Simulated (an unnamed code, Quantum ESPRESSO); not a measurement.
# Lattice dynamics of GaP (F-43m) in two programs, part 4 of 4

Wanted: phonon bands, density of states and zone-centre response of GaP (F-43m).

Quantum ESPRESSO 7.5; DFT LDA, scalar-relativistic, plane waves, JTH PAW pseudopotentials.

So far. Step 9 (Modes with the sum rule): The rule moves no optical mode by more than 0.1 cm⁻¹. Step 12 (Modes along a direction of q (1 0 0)): The field moves one mode, from 365 to 394 cm⁻¹; the others stay.

## Step 14: Cross-check with the unnamed code (continued)

Level of this step: DFT LDA, scalar-relativistic, plane waves, PseudoDojo norm-conserving pseudopotentials (unnamed code).

Transverse modes. Lines of the infrared spectrum (strongest = 100):

```tsv
position (cm⁻¹)	label	IR intensity ((D/Å)²/amu), degenerate modes summed, relative
364	T2	100
```

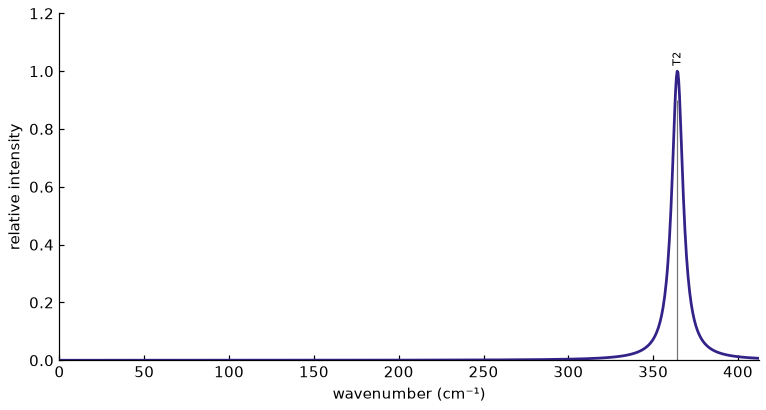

The infrared spectrum, broadened with Lorentzians of width 8 cm⁻¹; bars mark the lines.

The log warns that the force constants on this k mesh are to be taken as unconverged.

## Step 15: Side by side: QE JTH and the unnamed code, PseudoDojo

Worked out from the results:

- root-mean-square difference: 0.7 cm⁻¹
- largest difference: 1.2 cm⁻¹
- root-mean-square difference on the path: 0.7 cm⁻¹
- largest difference on the path: 1.2 cm⁻¹

The 12 of 45 modes that differ most. Frequencies side by side:

```tsv
q (reciprocal lattice)	mode	QE JTH (cm⁻¹)	unnamed code, PseudoDojo (cm⁻¹)
0 0 0.25	6	385.6	384.7
0 0 -0.5	6	370.6	369.6
0 0.25 0.25	4	360.3	359.5
0 0.25 0.25	6	387.4	386.5
0 0.25 -0.5	5	360.4	359.5
0 0.25 -0.5	6	388.7	387.7
0 0.25 -0.25	6	391.9	390.9
0 -0.5 -0.5	3	251.4	250.5
0 -0.5 -0.5	4	362.1	360.9
0 -0.5 -0.5	5	362.1	360.9
0.25 -0.5 -0.25	5	364.2	363
0.25 -0.5 -0.25	6	393.3	392.3
```

The two runs side by side. Further quantities:

```tsv
quantity	QE JTH	unnamed code, PseudoDojo
mean ε∞	11.57	10.69
largest Born charge in size (e; the first before, the second after the charge sum rule)	2.179	2.051
```

The interpolated bands of the two lie on top of each other.

At the solved wavevectors the largest difference (acoustic modes at Γ apart) is 0.3 % of the highest mode; ε∞ differs by 8.2 %.

## Step 16: Summary of results

```
space group after relaxation                                                            : F-43m
volume per atom                                                                         : 19.6 Å³
gap on the k-mesh                                                                       : 1.43 eV
highest optical zone-centre mode (no LO-TO term)                                        : 364.8 cm⁻¹
highest mode moved by the LO-TO term (probably not converged in the k mesh)             : 394.5 cm⁻¹
mean high-frequency dielectric constant (probably not converged in the k mesh)          : 11.6
largest Born charge in size (third of the trace) (probably not converged in the k mesh) : 2.18 e
mean static dielectric constant (probably not converged in the k mesh)                  : 13.5
q mesh                                                                                  : 4×4×4
lowest mode on the q mesh (acoustic ones at the zone centre apart)                      : 66.4 cm⁻¹
zero-point energy per atom                                                              : 46.9 meV
heat capacity at 300 K                                                                  : 21.7 J/(mol atoms K)
vibrational entropy at 300 K                                                            : 25.8 J/(mol atoms K)
imaginary modes on the q mesh                                                           : none
largest difference from the unnamed code, PseudoDojo                                              : 1.2 cm⁻¹
```

What this shows: GaP (F-43m) is dynamically stable on the 4×4×4 mesh; its spectrum reaches 396 cm⁻¹. At the LDA level the optical modes of GaP (F-43m) at the zone centre (no LO-TO term) lie at 365 cm⁻¹. Along the directions run, the highest mode that the macroscopic field moves lies at 395 cm⁻¹. Lattice motion raises the mean dielectric constant from 11.57 to 13.53. The Born charges miss their sum rule by 0.13 e, a sign that the k mesh or the cutoff is short for the field response. ε∞, the Born charges and what follows from them are probably not converged in the k mesh. The Lyddane-Sachs-Teller relation holds: (ωLO/ωTO)² is 1.17 and ε₀/ε∞ is 1.17. QE JTH and the unnamed code, PseudoDojo differ by 0.7 cm⁻¹ in the root mean square and by 1.2 cm⁻¹ at most, 0.3 % of the highest mode compared (acoustic modes at Γ left out; ph.x's values are those before the sum rule); the two use different potentials, and the cell was not relaxed for the second set. The mean ε∞ is 11.57 against 10.69: the first is summed on the ground state's k mesh, while the unnamed code refines the mesh of its field response, and the potentials differ. These are harmonic frequencies at zero temperature: anharmonic shifts and linewidths and thermal expansion are left out. The unnamed code's log warns that force constants on this k mesh are to be taken as unconverged, an error that the frequencies of both programs share.

Calculation against experiment:

| quantity | measured | LDA JTH, Quantum ESPRESSO |
| --- | --- | --- |
| Raman mode, TO at Gamma (cm⁻¹) | 367.3 | 365 (-0.7 %) |
| infrared mode, TO at Gamma (cm⁻¹) | 366.3 | 365 (-0.4 %) |

Measured values from arxiv:2105.06662 (2021).

Verdict: The Raman mode is off by -0.7 %: good agreement. The infrared mode is off by -0.4 %: good agreement. The grades are ours: good and fair within 3 and 7 % for the Raman mode and 3 and 7 % for the infrared mode. Zero-point motion and thermal expansion (measured at up to 300 K) are not in the computed Raman mode and infrared mode. Limits of convergence are named above.

The run (unnamed code, DFPT phonons, LDA, GaP, 2 atoms, k-mesh 8×8×8, cutoff 1088.5 eV, q-mesh 4×4×4) took 4.2 min on 4 threads of Arm Neoverse V1, shared host.

[Host names and launcher messages were left out of these logs when they were recorded.]

[Logs are printed without paths, hosts, clocks, repeated set-up lines and the standing remarks that a program may print on its own settings, such as how far it seeks lower states.]

[Hosts, paths, dates, database ids (printed as entryN), source tags and the programs' standing remarks are cut or masked in the printed files.]
